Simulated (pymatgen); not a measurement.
# FeO₂: X-ray and neutron lines compared

FeO₂ in the tetragonal space group I4₁/amd, a = 3.861 Å and c = 9.261 Å (computed by DFT). The two patterns below are simulations from the same structure, for Cu Kα radiation (1.5418 Å) and neutrons of 1.5402 Å (without magnetic scattering). The axis Q = 4π sin θ/λ doesn’t depend on the wavelength, so lines of the same planes stand at the same place.

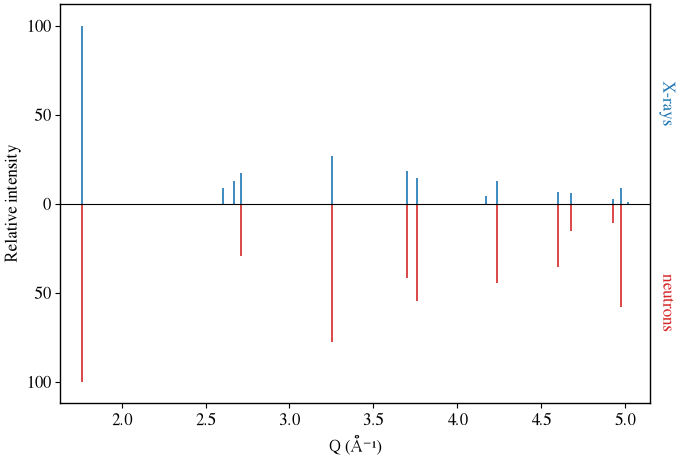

(101), at d = 3.564 Å, is the strongest line with both in the range shown. (200) goes from 26 % with X-rays to 78 % with neutrons. X-rays scatter from electrons, so Fe with 26 of them outweighs O with 8, and the atoms' scattering falls off towards high Q. Neutrons scatter from nuclei, without such a fall-off, and with scattering lengths that have nothing to do with the number of electrons: 9.4 fm for Fe and 5.8 fm for O. The X-ray pattern was computed with a B factor of 0.8 Å², the neutron pattern with B factors of 1.3 to 1.5 Å². Both patterns are scaled to their strongest line in the range shown; lines under about 0.5 % are missing. The structure is taken as given: this run doesn't tell whether it is the form that the compound takes at room conditions.

Run times and hardware (pymatgen, FeO2), all on 1 thread of AMD EPYC 9R45 (Zen 5), shared host:

| run | wall time |
| --- | --- |
| X-ray powder pattern | 1.8 s |
| neutron powder pattern | 2 s |
